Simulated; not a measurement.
# GeHF (singlet): PBE, BLYP, r2SCAN, B97M-V, PBE0, B3LYP, wB97M-V, B2PLYP over vertical spin and charge gaps, def2-QZVPP

How well do these functionals follow the top wave-function level for GeHF (singlet) over vertical spin and charge gaps?

The runs use an electronic-structure code, Gaussian basis; def2-QZVPP, all electrons in the functionals, frozen cores in the correlation of double hybrids and RPA.

The runs, in order: PBE, BLYP, r2SCAN, B97M-V, PBE0, B3LYP, wB97M-V, B2PLYP, at charge 0, singlet; charge 0, triplet; charge 1, doublet.

6 further runs of the same task are left out: 6 set aside as unsound or not needed.

### Step 1. What is computed

The geometry is a PBE0/def2-TZVP stationary point (not a proven minimum). No spin-orbit coupling is included. The filled d shell of Ge may be among the frozen orbitals whatever the setting's name suggests; the logs give the count.

3 atoms, charge 0, spin multiplicity 1.

Atoms are counted from 1 here; the program's logs count them from 0.

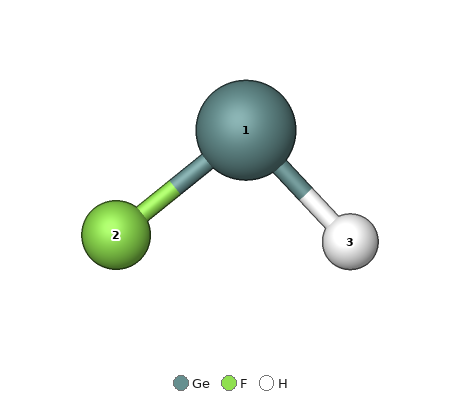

The structure; germanium teal, fluorine green, hydrogen white; atoms are numbered from 1 in the order of the file.

No dispersion term is added; B97M-V, wB97M-V hold VV10 nonlocal correlation. B3LYP takes the VWN-RPA correlation.

The geometry shown and the zero of energy belong to the point charge 0, singlet. The yardstick, RCCSD(T), and other wave-function levels (R restricted, U unrestricted, valence and pair active spaces) come from earlier runs.

### Step 2. PBE, charge 0, singlet

Contents of in.yaml:

```yaml
crystal:
  periodic: [false, false, false]
  atoms:
    - {symbol: Ge, position_ang: [0.000000, -0.031999, 0.357936]}
    - {symbol: F, position_ang: [0.000000, 0.039207, -1.397243]}
    - {symbol: H, position_ang: [0.000000, 1.567096, 0.540598]}
basis:
  gaussian: {orbitals: "def2-QZVPP.json"}
magnetization: {spin_polarized: true, initial_magnetization: 0}
hamiltonian: {xc: {name: PBE}}
output: {orbitals: {seedname: orbitals}}
```

Launch:

```bash
> dft run in.yaml --threads 1 --pin off --events-out ev --progress --plain --max-ram 2393MiB
```

Output:

```text
Functional definition: PBE
  name "PBE"
  cite "Perdew, Burke & Ernzerhof, Phys. Rev. Lett. 77, 3865 (1996) doi:10.1103/PhysRevLett.77.3865"
  parent pbe
  parameter kappa = 0.804
  parameter beta = 0.06672455060314922
  exchange = pbe_x(kappa = kappa, mu = beta*pi^2/3)
  correlation = pbe_c(beta = beta)
754 factors; their error is unknown
mean field evaluation 1: about -59240.1769 eV, gradient 3.2e1 eV
mean field evaluation 2: about -59195.1859 eV, gradient 1.2e2 eV
mean field evaluation 4: about -59242.9203 eV, gradient 6.7e0 eV
mean field evaluation 8: about -59243.0263 eV, gradient 2.1e-1 eV
mean field evaluation 16: about -59243.0170 eV, gradient 2.5e-5 eV
mean field -59243.01699576 eV, -2177.1407182351 hartree, gradient 2.3e-5 eV, S^2 0.000000; 1 other end points of the search recorded, 0 dependent functions left out
reference -59243.01702818 eV, -2177.1407194266 hartree; 21, 21 occupied and 155, 155 virtual orbitals, 754 factors
Total energy: -59243.01702818 eV, -2177.1407194266 hartree
```

Run time: 3 s. Hardware: 1 thread of Intel Xeon Platinum 8375C at 2.90GHz, shared host.

From the report: ⟨S²⟩ of the determinant 0.000 (pure singlet: 0.00).

### Step 3. PBE, charge 0, triplet

in.yaml: that of step 2 with these lines changed.

```diff
@@ -8,3 +8,3 @@
   gaussian: {orbitals: "def2-QZVPP.json"}
-magnetization: {spin_polarized: true, initial_magnetization: 0}
+magnetization: {spin_polarized: true, initial_magnetization: 2}
 hamiltonian: {xc: {name: PBE}}
```

The command is unchanged.

Output:

```text
Functional definition: PBE
  name "PBE"
  cite "Perdew, Burke & Ernzerhof, Phys. Rev. Lett. 77, 3865 (1996) doi:10.1103/PhysRevLett.77.3865"
  parent pbe
  parameter kappa = 0.804
  parameter beta = 0.06672455060314922
  exchange = pbe_x(kappa = kappa, mu = beta*pi^2/3)
  correlation = pbe_c(beta = beta)
754 factors; their error is unknown
mean field evaluation 1: about -59238.5234 eV, gradient 3.1e1 eV
mean field evaluation 2: about -59196.1323 eV, gradient 1.1e2 eV
mean field evaluation 4: about -59240.9333 eV, gradient 6.5e0 eV
mean field evaluation 8: about -59241.0503 eV, gradient 1.9e-1 eV
mean field evaluation 16: about -59241.0409 eV, gradient 1.4e-4 eV
mean field -59241.04093701 eV, -2177.0680994152 hartree, gradient 1.8e-5 eV, S^2 2.003263; 0 other end points of the search recorded, 0 dependent functions left out
reference -59241.04097457 eV, -2177.0681007957 hartree; 22, 20 occupied and 154, 156 virtual orbitals, 754 factors
Total energy: -59241.04097457 eV, -2177.0681007957 hartree
```

It took 3.1 s on 1 thread of Intel Xeon Platinum 8375C at 2.90GHz, shared host.

From the report: ⟨S²⟩ of the determinant 2.003 (pure triplet: 2.00).

From charge 0, singlet: +45.6 kcal/mol.

### Step 4. PBE, charge 1, doublet

in.yaml: that of step 3 with these lines changed.

```diff
@@ -8,3 +8,4 @@
   gaussian: {orbitals: "def2-QZVPP.json"}
-magnetization: {spin_polarized: true, initial_magnetization: 2}
+total_charge: 1
+magnetization: {spin_polarized: true, initial_magnetization: 1}
 hamiltonian: {xc: {name: PBE}}
```

Same command.

Output:

```text
Functional definition: PBE
  name "PBE"
  cite "Perdew, Burke & Ernzerhof, Phys. Rev. Lett. 77, 3865 (1996) doi:10.1103/PhysRevLett.77.3865"
  parent pbe
  parameter kappa = 0.804
  parameter beta = 0.06672455060314922
  exchange = pbe_x(kappa = kappa, mu = beta*pi^2/3)
  correlation = pbe_c(beta = beta)
754 factors; their error is unknown
mean field evaluation 1: about -59214.2995 eV, gradient 8.1e1 eV
mean field evaluation 2: about -58929.5687 eV, gradient 1.8e2 eV
mean field evaluation 4: about -59232.6465 eV, gradient 1.5e1 eV
mean field evaluation 8: about -59233.3219 eV, gradient 5.1e-1 eV
mean field evaluation 16: about -59233.3135 eV, gradient 6.0e-5 eV
mean field -59233.31352325 eV, -2176.7841221975 hartree, gradient 6.0e-5 eV, S^2 0.755349; 0 other end points of the search recorded, 0 dependent functions left out
reference -59233.31355802 eV, -2176.7841234751 hartree; 21, 20 occupied and 155, 156 virtual orbitals, 754 factors
Total energy: -59233.31355802 eV, -2176.7841234751 hartree
```

Run time: 2.6 s. Hardware: 1 thread of Intel Xeon Platinum 8375C at 2.90GHz, shared host.

From the report: ⟨S²⟩ of the determinant 0.755 (pure doublet: 0.75).

From charge 0, singlet: +223.8 kcal/mol.

### Step 5. BLYP, charge 0, singlet

in.yaml: that of step 4 with these lines changed.

```diff
@@ -8,5 +8,3 @@
   gaussian: {orbitals: "def2-QZVPP.json"}
-total_charge: 1
-magnetization: {spin_polarized: true, initial_magnetization: 1}
-hamiltonian: {xc: {name: PBE}}
-output: {orbitals: {seedname: orbitals}}
+magnetization: {spin_polarized: true, initial_magnetization: 0}
+hamiltonian: {xc: {name: BLYP}}
```

Launched as before.

Output:

```text
Functional definition: BLYP
  name "BLYP"
  cite "Becke, Phys. Rev. A 38, 3098 (1988) doi:10.1103/PhysRevA.38.3098"
  cite "Lee, Yang & Parr, Phys. Rev. B 37, 785 (1988) doi:10.1103/PhysRevB.37.785"
  parameter beta = 0.0042
  parameter a = 0.04918
  parameter b = 0.132
  parameter c = 0.2533
  parameter d = 0.349
  exchange = b88_x(beta = beta)
  correlation = lyp_c(a = a, b = b, c = c, d = d)
754 factors; their error is unknown
mean field evaluation 1: about -59252.6144 eV, gradient 3.4e1 eV
mean field evaluation 2: about -59199.8083 eV, gradient 1.2e2 eV
mean field evaluation 4: about -59255.7139 eV, gradient 7.4e0 eV
mean field evaluation 8: about -59255.8433 eV, gradient 2.0e-2 eV
mean field evaluation 16: about -59255.8340 eV, gradient 2.0e-5 eV
mean field -59255.83401028 eV, -2177.6117348308 hartree, gradient 1.6e-5 eV, S^2 0.000000; 0 other end points of the search recorded, 0 dependent functions left out
reference -59255.83426441 eV, -2177.6117441699 hartree; 21, 21 occupied and 155, 155 virtual orbitals, 754 factors
Total energy: -59255.83426441 eV, -2177.6117441699 hartree
```

It took 2.6 s on 1 thread of Intel Xeon Platinum 8375C at 2.90GHz, shared host.

From the report: ⟨S²⟩ of the determinant 0.000 (pure singlet: 0.00).

### Step 6. BLYP, charge 0, triplet

in.yaml: that of step 5 with these lines changed.

```diff
@@ -8,3 +8,3 @@
   gaussian: {orbitals: "def2-QZVPP.json"}
-magnetization: {spin_polarized: true, initial_magnetization: 0}
+magnetization: {spin_polarized: true, initial_magnetization: 2}
 hamiltonian: {xc: {name: BLYP}}
```

Launched as before.

Output:

```text
Functional definition: BLYP
  name "BLYP"
  cite "Becke, Phys. Rev. A 38, 3098 (1988) doi:10.1103/PhysRevA.38.3098"
  cite "Lee, Yang & Parr, Phys. Rev. B 37, 785 (1988) doi:10.1103/PhysRevB.37.785"
  parameter beta = 0.0042
  parameter a = 0.04918
  parameter b = 0.132
  parameter c = 0.2533
  parameter d = 0.349
  exchange = b88_x(beta = beta)
  correlation = lyp_c(a = a, b = b, c = c, d = d)
754 factors; their error is unknown
mean field evaluation 1: about -59250.8822 eV, gradient 3.3e1 eV
mean field evaluation 2: about -59201.1836 eV, gradient 1.2e2 eV
mean field evaluation 4: about -59253.5477 eV, gradient 7.5e0 eV
mean field evaluation 8: about -59253.7036 eV, gradient 2.0e-1 eV
mean field evaluation 16: about -59253.6942 eV, gradient 1.7e-4 eV
mean field -59253.69416488 eV, -2177.5330969629 hartree, gradient 1.8e-5 eV, S^2 2.003257; 0 other end points of the search recorded, 0 dependent functions left out
reference -59253.69442463 eV, -2177.5331065084 hartree; 22, 20 occupied and 154, 156 virtual orbitals, 754 factors
Total energy: -59253.69442463 eV, -2177.5331065084 hartree
```

It took 2.7 s on 1 thread of Intel Xeon Platinum 8375C at 2.90GHz, shared host.

From the report: ⟨S²⟩ of the determinant 2.003 (pure triplet: 2.00).

From charge 0, singlet: +49.3 kcal/mol.

### Step 7. BLYP, charge 1, doublet

in.yaml: that of step 6 with these lines changed.

```diff
@@ -8,3 +8,4 @@
   gaussian: {orbitals: "def2-QZVPP.json"}
-magnetization: {spin_polarized: true, initial_magnetization: 2}
+total_charge: 1
+magnetization: {spin_polarized: true, initial_magnetization: 1}
 hamiltonian: {xc: {name: BLYP}}
```

The command is unchanged.

Output:

```text
Functional definition: BLYP
  name "BLYP"
  cite "Becke, Phys. Rev. A 38, 3098 (1988) doi:10.1103/PhysRevA.38.3098"
  cite "Lee, Yang & Parr, Phys. Rev. B 37, 785 (1988) doi:10.1103/PhysRevB.37.785"
  parameter beta = 0.0042
  parameter a = 0.04918
  parameter b = 0.132
  parameter c = 0.2533
  parameter d = 0.349
  exchange = b88_x(beta = beta)
  correlation = lyp_c(a = a, b = b, c = c, d = d)
754 factors; their error is unknown
mean field evaluation 1: about -59226.4009 eV, gradient 8.4e1 eV
mean field evaluation 2: about -58937.0849 eV, gradient 1.8e2 eV
mean field evaluation 4: about -59245.3798 eV, gradient 1.5e1 eV
mean field evaluation 8: about -59246.1695 eV, gradient 4.9e-1 eV
mean field evaluation 16: about -59246.1611 eV, gradient 9.1e-4 eV
mean field -59246.16110464 eV, -2177.2562621051 hartree, gradient 3.5e-5 eV, S^2 0.755035; 0 other end points of the search recorded, 0 dependent functions left out
reference -59246.16135816 eV, -2177.2562714218 hartree; 21, 20 occupied and 155, 156 virtual orbitals, 754 factors
Total energy: -59246.16135816 eV, -2177.2562714218 hartree
```

Wall time 2.9 s (1 thread of Intel Xeon Platinum 8375C at 2.90GHz, shared host).

From the report: ⟨S²⟩ of the determinant 0.755 (pure doublet: 0.75).

From charge 0, singlet: +223.1 kcal/mol.

### Step 8. r2SCAN, charge 0, singlet

in.yaml: that of step 7 with these lines changed.

```diff
@@ -8,4 +8,3 @@
   gaussian: {orbitals: "def2-QZVPP.json"}
-total_charge: 1
-magnetization: {spin_polarized: true, initial_magnetization: 1}
-hamiltonian: {xc: {name: BLYP}}
+magnetization: {spin_polarized: true, initial_magnetization: 0}
+hamiltonian: {xc: {name: r2SCAN}}
```

Same command.

Output:

```text
Functional definition: r2SCAN
  name "r2SCAN"
  cite "Furness, Kaplan, Ning, Perdew & Sun, J. Phys. Chem. Lett. 11, 8208 (2020) doi:10.1021/acs.jpclett.0c02405"
  cite "Furness, Kaplan, Ning, Perdew & Sun, J. Phys. Chem. Lett. 11, 9248 (2020) doi:10.1021/acs.jpclett.0c03077"
  parent r2scan
  parameter k0 = 0.174
  parameter k1 = 0.065
  parameter a1 = 4.9479
  exchange = r2scan_x(k0 = k0, k1 = k1, a1 = a1)
  correlation = r2scan_c
754 factors; their error is unknown
mean field evaluation 1: about -59250.1027 eV, gradient 2.9e1 eV
mean field evaluation 2: about -59220.0988 eV, gradient 9.8e1 eV
mean field evaluation 4: about -59252.4997 eV, gradient 4.6e0 eV
mean field evaluation 8: about -59252.5497 eV, gradient 1.8e-1 eV
mean field evaluation 16: about -59251.5550 eV, gradient 5.3e0 eV
mean field -59252.54976867 eV, -2177.4910411779 hartree, gradient 2.6e-5 eV, S^2 0.000000; 1 other end points of the search recorded, 0 dependent functions left out
reference -59252.54978138 eV, -2177.4910416451 hartree; 21, 21 occupied and 155, 155 virtual orbitals, 754 factors
Total energy: -59252.54978138 eV, -2177.4910416451 hartree
```

Run time: 6 s. Hardware: 1 thread of Intel Xeon Platinum 8375C at 2.90GHz, shared host.

From the report: ⟨S²⟩ of the determinant 0.000 (pure singlet: 0.00).

### Step 9. r2SCAN, charge 0, triplet

in.yaml: that of step 8 with these lines changed.

```diff
@@ -8,3 +8,3 @@
   gaussian: {orbitals: "def2-QZVPP.json"}
-magnetization: {spin_polarized: true, initial_magnetization: 0}
+magnetization: {spin_polarized: true, initial_magnetization: 2}
 hamiltonian: {xc: {name: r2SCAN}}
```

Same command.

Output:

```text
Functional definition: r2SCAN
  name "r2SCAN"
  cite "Furness, Kaplan, Ning, Perdew & Sun, J. Phys. Chem. Lett. 11, 8208 (2020) doi:10.1021/acs.jpclett.0c02405"
  cite "Furness, Kaplan, Ning, Perdew & Sun, J. Phys. Chem. Lett. 11, 9248 (2020) doi:10.1021/acs.jpclett.0c03077"
  parent r2scan
  parameter k0 = 0.174
  parameter k1 = 0.065
  parameter a1 = 4.9479
  exchange = r2scan_x(k0 = k0, k1 = k1, a1 = a1)
  correlation = r2scan_c
754 factors; their error is unknown
mean field evaluation 1: about -59248.4859 eV, gradient 2.8e1 eV
mean field evaluation 2: about -59220.1217 eV, gradient 9.3e1 eV
mean field evaluation 4: about -59250.6871 eV, gradient 4.6e0 eV
mean field evaluation 8: about -59250.7469 eV, gradient 7.2e-2 eV
mean field evaluation 16: about -59250.7405 eV, gradient 4.4e-5 eV
mean field -59250.74054985 eV, -2177.4245536125 hartree, gradient 4.5e-5 eV, S^2 2.007716; 0 other end points of the search recorded, 0 dependent functions left out
reference -59250.74056449 eV, -2177.4245541507 hartree; 22, 20 occupied and 154, 156 virtual orbitals, 754 factors
Total energy: -59250.74056449 eV, -2177.4245541507 hartree
```

Run time: 4.8 s. Hardware: 1 thread of Intel Xeon Platinum 8375C at 2.90GHz, shared host.

From the report: ⟨S²⟩ of the determinant 2.008 (pure triplet: 2.00).

From charge 0, singlet: +41.7 kcal/mol.

### Step 10. r2SCAN, charge 1, doublet

in.yaml: that of step 9 with these lines changed.

```diff
@@ -8,3 +8,4 @@
   gaussian: {orbitals: "def2-QZVPP.json"}
-magnetization: {spin_polarized: true, initial_magnetization: 2}
+total_charge: 1
+magnetization: {spin_polarized: true, initial_magnetization: 1}
 hamiltonian: {xc: {name: r2SCAN}}
```

Launched as before.

Output:

```text
Functional definition: r2SCAN
  name "r2SCAN"
  cite "Furness, Kaplan, Ning, Perdew & Sun, J. Phys. Chem. Lett. 11, 8208 (2020) doi:10.1021/acs.jpclett.0c02405"
  cite "Furness, Kaplan, Ning, Perdew & Sun, J. Phys. Chem. Lett. 11, 9248 (2020) doi:10.1021/acs.jpclett.0c03077"
  parent r2scan
  parameter k0 = 0.174
  parameter k1 = 0.065
  parameter a1 = 4.9479
  exchange = r2scan_x(k0 = k0, k1 = k1, a1 = a1)
  correlation = r2scan_c
754 factors; their error is unknown
mean field evaluation 1: about -59225.9332 eV, gradient 7.6e1 eV
mean field evaluation 2: about -58962.3425 eV, gradient 1.8e2 eV
mean field evaluation 4: about -59242.4277 eV, gradient 1.3e1 eV
mean field evaluation 8: about -59242.8019 eV, gradient 1.8e-1 eV
mean field evaluation 16: about -59242.7962 eV, gradient 1.4e-4 eV
mean field -59242.79621792 eV, -2177.1326047991 hartree, gradient 1.0e-5 eV, S^2 0.763223; 0 other end points of the search recorded, 0 dependent functions left out
reference -59242.79622998 eV, -2177.1326052421 hartree; 21, 20 occupied and 155, 156 virtual orbitals, 754 factors
Total energy: -59242.79622998 eV, -2177.1326052421 hartree
```

Run time: 5.5 s. Hardware: 1 thread of Intel Xeon Platinum 8375C at 2.90GHz, shared host.

From the report: ⟨S²⟩ of the determinant 0.763 (pure doublet: 0.75).

From charge 0, singlet: +224.9 kcal/mol.

### Step 11. B97M-V, charge 0, singlet

in.yaml: that of step 10 with these lines changed.

```diff
@@ -8,4 +8,3 @@
   gaussian: {orbitals: "def2-QZVPP.json"}
-total_charge: 1
-magnetization: {spin_polarized: true, initial_magnetization: 1}
-hamiltonian: {xc: {name: r2SCAN}}
+magnetization: {spin_polarized: true, initial_magnetization: 0}
+hamiltonian: {xc: {name: B97M-V}}
```

Launched as before.

Output (excerpt; [...] marks lines left out):

```text
Functional definition: B97M-V
  name "B97M-V"
  cite "Mardirossian & Head-Gordon, J. Chem. Phys. 142, 074111 (2015) doi:10.1063/1.4907719"
  cite "Becke, J. Chem. Phys. 107, 8554 (1997) doi:10.1063/1.475007"
  cite "Vydrov & Van Voorhis, J. Chem. Phys. 133, 244103 (2010) doi:10.1063/1.3521275"
  # Of w^i u^j: cxij and so on, Table III.
[...]
  gx(w, u) = cx00 + cx01*u + cx02*u^2 + (cx10 + cx11*u)*w
  gss(w, u) = css00 + css02*u^2 + css10*w + (css32*w^3 + css42*w^4)*u^2
  gos(w, u) = cos00 + cos01*u + cos03*u^3 + cos10*w + cos32*w^3*u^2
[...]
      + integral(e_c_pw_mod_opposite_spin*gos(b97_w_opposite, b97_u_opposite)) + vv10(b, c)
754 factors; their error is unknown
[...]
mean field -59242.39964390 eV, -2177.1180309727 hartree, gradient 2.4e-5 eV, S^2 0.000000; 1 other end points of the search recorded, 0 dependent functions left out
reference -59242.39969124 eV, -2177.1180327125 hartree; 21, 21 occupied and 155, 155 virtual orbitals, 754 factors
Total energy: -59242.39969124 eV, -2177.1180327125 hartree
```

Run time: 8 s. Hardware: 1 thread of Intel Xeon Platinum 8375C at 2.90GHz, shared host; peak memory 0.28 GiB.

From the report: ⟨S²⟩ of the determinant 0.000 (pure singlet: 0.00).

### Step 12. B97M-V, charge 0, triplet

in.yaml: that of step 11 with these lines changed.

```diff
@@ -8,3 +8,3 @@
   gaussian: {orbitals: "def2-QZVPP.json"}
-magnetization: {spin_polarized: true, initial_magnetization: 0}
+magnetization: {spin_polarized: true, initial_magnetization: 2}
 hamiltonian: {xc: {name: B97M-V}}
```

Same command.

Output (excerpt; [...] marks lines left out):

```text
Functional definition: B97M-V
  name "B97M-V"
  cite "Mardirossian & Head-Gordon, J. Chem. Phys. 142, 074111 (2015) doi:10.1063/1.4907719"
  cite "Becke, J. Chem. Phys. 107, 8554 (1997) doi:10.1063/1.475007"
  cite "Vydrov & Van Voorhis, J. Chem. Phys. 133, 244103 (2010) doi:10.1063/1.3521275"
  # Of w^i u^j: cxij and so on, Table III.
[...]
  gx(w, u) = cx00 + cx01*u + cx02*u^2 + (cx10 + cx11*u)*w
  gss(w, u) = css00 + css02*u^2 + css10*w + (css32*w^3 + css42*w^4)*u^2
  gos(w, u) = cos00 + cos01*u + cos03*u^3 + cos10*w + cos32*w^3*u^2
[...]
      + integral(e_c_pw_mod_opposite_spin*gos(b97_w_opposite, b97_u_opposite)) + vv10(b, c)
754 factors; their error is unknown
[...]
mean field -59240.27023911 eV, -2177.0397767899 hartree, gradient 6.9e-5 eV, S^2 2.003430; 0 other end points of the search recorded, 0 dependent functions left out
reference -59240.27029287 eV, -2177.0397787655 hartree; 22, 20 occupied and 154, 156 virtual orbitals, 754 factors
Total energy: -59240.27029287 eV, -2177.0397787655 hartree
```

Run time: 9 s. Hardware: 1 thread of Intel Xeon Platinum 8375C at 2.90GHz, shared host; peak memory 0.28 GiB.

From the report: ⟨S²⟩ of the determinant 2.003 (pure triplet: 2.00).

From charge 0, singlet: +49.1 kcal/mol.

### Step 13. B97M-V, charge 1, doublet

in.yaml: that of step 12 with these lines changed.

```diff
@@ -8,3 +8,4 @@
   gaussian: {orbitals: "def2-QZVPP.json"}
-magnetization: {spin_polarized: true, initial_magnetization: 2}
+total_charge: 1
+magnetization: {spin_polarized: true, initial_magnetization: 1}
 hamiltonian: {xc: {name: B97M-V}}
```

The command is unchanged.

Output (excerpt; [...] marks lines left out):

```text
Functional definition: B97M-V
  name "B97M-V"
  cite "Mardirossian & Head-Gordon, J. Chem. Phys. 142, 074111 (2015) doi:10.1063/1.4907719"
  cite "Becke, J. Chem. Phys. 107, 8554 (1997) doi:10.1063/1.475007"
  cite "Vydrov & Van Voorhis, J. Chem. Phys. 133, 244103 (2010) doi:10.1063/1.3521275"
  # Of w^i u^j: cxij and so on, Table III.
[...]
  gx(w, u) = cx00 + cx01*u + cx02*u^2 + (cx10 + cx11*u)*w
  gss(w, u) = css00 + css02*u^2 + css10*w + (css32*w^3 + css42*w^4)*u^2
  gos(w, u) = cos00 + cos01*u + cos03*u^3 + cos10*w + cos32*w^3*u^2
[...]
      + integral(e_c_pw_mod_opposite_spin*gos(b97_w_opposite, b97_u_opposite)) + vv10(b, c)
754 factors; their error is unknown
[...]
mean field -59232.51297935 eV, -2176.7547027517 hartree, gradient 7.5e-5 eV, S^2 0.755640; 0 other end points of the search recorded, 0 dependent functions left out
reference -59232.51302867 eV, -2176.7547045642 hartree; 21, 20 occupied and 155, 156 virtual orbitals, 754 factors
Total energy: -59232.51302867 eV, -2176.7547045642 hartree
```

Run time: 9.5 s. Hardware: 1 thread of Intel Xeon Platinum 8375C at 2.90GHz, shared host; peak memory 0.28 GiB.

From the report: ⟨S²⟩ of the determinant 0.756 (pure doublet: 0.75).

From charge 0, singlet: +228.0 kcal/mol.

(Part 1 of 2 ends here.)
